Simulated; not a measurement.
# Spin waves in CrPdO₂

CrPdO₂ in the trigonal space group R3̄m; a = 2.944 Å and c = 18.058 Å. Magnons computed with PBEsol with a Hubbard term (U − J = 3.5 eV on Cr, a chosen value on which the result depends), from exchange couplings between the atomic moments.

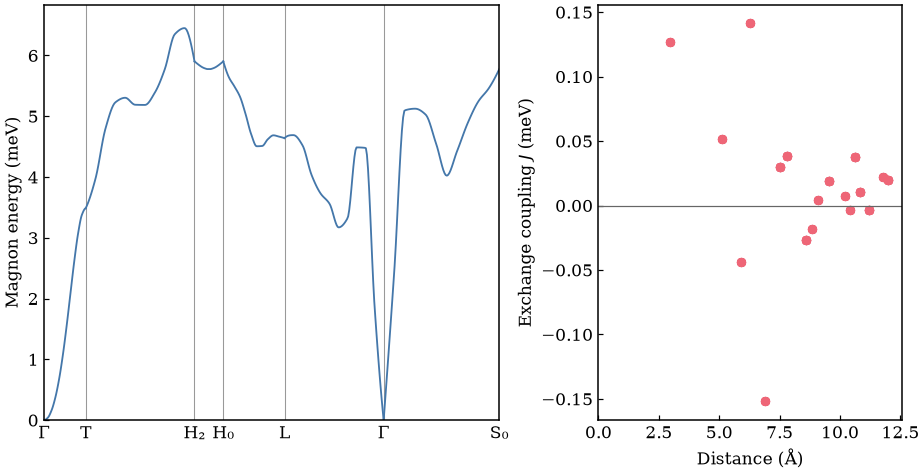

The order computed is ferromagnetic, with moments of 2.45 μB on Cr. Of the magnetic orders that were compared for this material it has the lowest energy; the real crystal may still order differently. The one branch reaches up to 6.5 meV, between H₂ and T, about 9 % of the way from H₂. From Γ towards T the energy starts as the square of the wavevector, as it should in a ferromagnet. The right-hand panel shows the strongest couplings. The largest, −0.2 meV between Cr atoms 6.91 Å apart, favours antiparallel moments. Energies are minus the sum of J e·e′ over all pairs, each counted twice, with unit vectors e. The calculation is adiabatic: no gap from magnetic anisotropy, and no damping, which in a metal can wash out the upper branches.

The run (SCF, exchange couplings and bands, from a saved state, PBEsol+U, spin-polarised, CrPdO2, 4 atoms, k-mesh 10×10×10, cutoff 420 eV) took 13 min on 4 threads of Arm Neoverse V1, shared host. The earlier runs whose files it reads are not counted.
